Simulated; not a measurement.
**KNa3H4 (Pm-3m): Berry-phase polarisation from a Python script**

A script is to give a Berry-phase polarisation; the system is KNa3H4 (Pm-3m).

All numbers are computed with an electronic-structure code, driven from Python. Level of theory: DFT LDA, plane waves, PAW.

**1. The system**

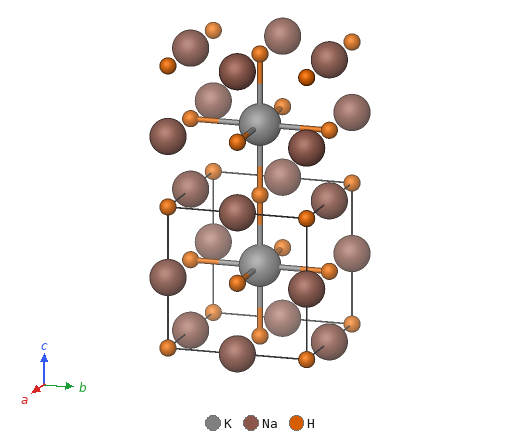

The structure that the script starts from, seen slightly off an axis (potassium grey, sodium brown, hydrogen orange). 1×1×2 cells are drawn. Atoms on cell faces are repeated.

No structure file is read: the coordinates are typed or built in the script.

**2. Script**

kna3h4_berry.py reads:

```python
import warnings

import dft as az
import numpy as np

SETTINGS = {
    "functional": "LDA",
    "occupations": "fixed",
}


def main() -> None:
    warnings.simplefilter("ignore", az.DeckWarning)

    vectors = np.array([
        [5.11864, 0.0, 0.0],
        [0.0, 5.11864, 0.0],
        [0.0, 0.0, 5.11864],
    ])
    xtal = (
        az.Lattice.of(vectors)
        .atom("K", (0.5, 0.5, 0.5))
        .atom("Na", (0.0, 0.0, 0.5))
        .atom("Na", (0.0, 0.5, 0.0))
        .atom("Na", (0.5, 0.0, 0.0))
        .atom("H", (0.0, 0.0, 0.0))
        .atom("H", (0.5, 0.5, 0.0))
        .atom("H", (0.5, 0.0, 0.5))
        .atom("H", (0.0, 0.5, 0.5))
    )

    def polarisation(structure):
        return (
            structure.calculation()
            .functional(SETTINGS["functional"])
            .kpoints(4)
            .occupations(SETTINGS["occupations"])
            .polarization()
            .run()
            .polarization()
        )


    vectors = np.array(xtal.lattice.vectors)
    shifted = xtal.move(7, to=np.array(xtal.sites[7].position) + 0.02 * np.linalg.inv(vectors)[2])
    before, after = polarisation(xtal), polarisation(shifted)
    for label, p in (("as typed", before), ("shifted", after)):
        print(label, "reduced polarisation:", [round(axis.reduced, 4) for axis in p.axes], "modulo", p.modulus)
    change = np.array([b.reduced - a.reduced for a, b in zip(before.axes, after.axes)])
    change -= before.modulus * np.round(change / before.modulus)
    dipole = change @ vectors
    print("dipole change (e A):", np.round(dipole, 4) + 0.0)
    print("column of the Born charge of", xtal.sites[7].symbol, "for a shift along z:", np.round(dipole / 0.02, 2) + 0.0)


if __name__ == "__main__":
    main()
```

**3. What the engine is handed**

The engine receives this input (first run):

```yaml
crystal:
  lattice:
    - [5.11864, 0.0, 0.0]
    - [0.0, 5.11864, 0.0]
    - [0.0, 0.0, 5.11864]
  atoms:
    - { symbol: K, position: [0.5, 0.5, 0.5] }
    - { symbol: Na, position: [0.0, 0.0, 0.5] }
    - { symbol: Na, position: [0.0, 0.5, 0.0] }
    - { symbol: Na, position: [0.5, 0.0, 0.0] }
    - { symbol: H, position: [0.0, 0.0, 0.0] }
    - { symbol: H, position: [0.5, 0.5, 0.0] }
    - { symbol: H, position: [0.5, 0.0, 0.5] }
    - { symbol: H, position: [0.0, 0.5, 0.5] }
kpoints:
  mp_grid:
    grid: [4, 4, 4]
hamiltonian:
  xc: lda
scf:
  occupations:
    method: fixed
output:
  polarization: {}
```

**4. The run**

On the command line:

```
$ python kna3h4_berry.py
```

Standard output:

```text
as typed reduced polarisation: [10.0, 10.0, 10.0] modulo 1
shifted reduced polarisation: [10.0, 10.0, 9.9959] modulo 1
dipole change (e A): [ 0.      0.     -0.0209]
column of the Born charge of H for a shift along z: [ 0.    0.   -1.05]
```

Run time: 10 s. Hardware: 1 thread of Intel Xeon 6975P-C (Granite Rapids), shared host; peak memory 0.47 GiB.

**5. Inputs of later runs**

The engine's inputs for the other runs:

Run 2, against run 1:

```diff
@@ -14 +14 @@
-    - { symbol: H, position: [0.0, 0.5, 0.5] }
+    - { symbol: H, position: [0.0, 0.5, 0.5039072878733414] }
```

**6. The engine's runs**

The 2 runs, in the order started:

| run | space group | shift of atom 8 from run 1 (Å) | energy from run 1 (meV/atom) | gap on the mesh (eV) | SCF cycles | CPU time (s) |
| --- | --- | --- | --- | --- | --- | --- |
| 1 | Pm-3m | 0.000 | 0.00 | 2.59 | 6 | 2.7 |
| 2 | Pmm2 | 0.020 | 0.02 | 2.59 | 6 | 6.9 |

**7. Summary of results**

| quantity | value |
| --- | --- |
| Born charge of H, column z | 0, 0, -1.05 e |
| runs compared | 2 |

In words: Both runs converged. The structure comes from a database of computed cells and needn't be a stable or known phase. Polarisation is defined up to a quantum, so only the change along a continuous path has meaning.
